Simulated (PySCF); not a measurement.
**SnS: from the state search to spectroscopic constants**

What are the lowest state that PBE0 finds, the bond length, vibrational wavenumber and bond energy of SnS, and how much do these hang on the method?

The runs use PySCF 2.14.0; Sn def2-SVPD with ECP28, S def2-SVPD, scalar-relativistic core potentials.

## Step 1: The job

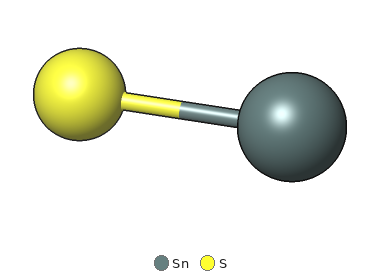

The two atoms at the starting distance (tin teal, sulfur yellow).

The job is set up so:

```
atoms                         : Sn, S
charge                        : 0
basis                         : Sn def2-SVPD with ECP28, S def2-SVPD
Hamiltonian                   : scalar-relativistic core potentials
basis functions               : 59
electrons treated             : 38
masses in u                   : 119.9022, 31.9721
levels                        : PBE0, PBE, r²SCAN, BHandHLYP, M06-L, M06, HSE06, HF, MP2, SCS-MP2, CCSD, CCSD(T)
grid                          : 80 radial by 434 angular points
occupations                   : held fixed by the projection of orbital angular momentum
dissociation limit            : Sn + S, each in its ground configuration
starting distance in angstrom : 2.335
values of 2S to try           : 0, 2, 4
```

The run is started by

```bash
$ OMP_NUM_THREADS=1 python dia.py task.json out
```

Further steps of the session: First curve: PBE0; Excited determinants; PBE; r²SCAN (meta-GGA); BHandHLYP (global hybrid GGA); M06-L (meta-GGA); M06 (hybrid meta-GGA); HSE06; RHF (mean field); MP2 and coupled cluster.

What does the calculation give? Wanted: for each run, Re; ωe; De; μ.

As calculated:

Lowest PBE0 solution found, without spin–orbit coupling: ¹Σ⁺ (singlet), closed shell. State 2 has its PBE0 minimum 2.12 eV higher. The other levels ran on the lowest alone.

| level | Re (Å) | ωe (cm⁻¹) | De (eV) | μ (D) |
| --- | --- | --- | --- | --- |
| RHF | 2.212 | 523 | 2.50 | -4.28 |
| RHF-MP2 | 2.253 | 475 | 4.71 | n/a |
| RHF-SCS-MP2 | 2.252 | 476 | 4.55 | n/a |
| RHF-CCSD | 2.245 | 485 | 4.21 | n/a |
| RHF-CCSD(T) | 2.265 | 459 | 4.52 | n/a |
| PBE | 2.260 | 461 | 5.25 | -3.44 |
| r²SCAN | 2.239 | 481 | 5.02 | -3.47 |
| M06-L | 2.243 | 481 | 5.45 | -3.82 |
| PBE0 | 2.231 | 491 | 4.88 | -3.65 |
| M06 | 2.244 | 482 | 5.45 | -3.90 |
| HSE06 | 2.233 | 488 | 4.93 | -3.62 |
| BHandHLYP | 2.222 | 503 | 4.42 | -3.88 |
| measured | 2.209026 | 487.26 | n/a | n/a |

De is counted to Sn + S in their ground configurations. A positive dipole means Sn(−)S(+).

Measured values: Huber and Herzberg, Constants of Diatomic Molecules, 1979.

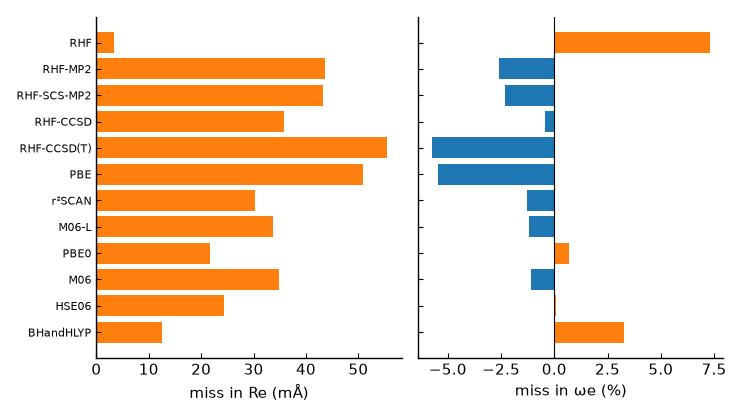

Differences in bond length and wavenumber from the measured constants.

**Reading.** Judged by the measured constants: best bond length RHF (+3 mÅ), worst RHF-CCSD(T) (+55 mÅ); best wavenumber HSE06 (+0.1 %), worst RHF (+7.3 %). In a basis this small the correlated methods are far from their limit, so the ranking is that of method and basis together. Among the levels with a De in the table, it runs from 2.50 eV (RHF) to 5.45 eV (M06).

Correlated steps freeze 9 core orbitals. Spin–orbit coupling is left out, which matters for elements this heavy, above all for dissociation energies. T1 is 0.023 near the minimum (highest on the curve 0.046), which may point to more than one leading configuration.

**Sources of the measured values.**

From Huber and Herzberg, Constants of Diatomic Molecules, 1979, for the gas: bond length Re 2.20903 Å; harmonic wavenumber ωe 487.26 cm⁻¹.
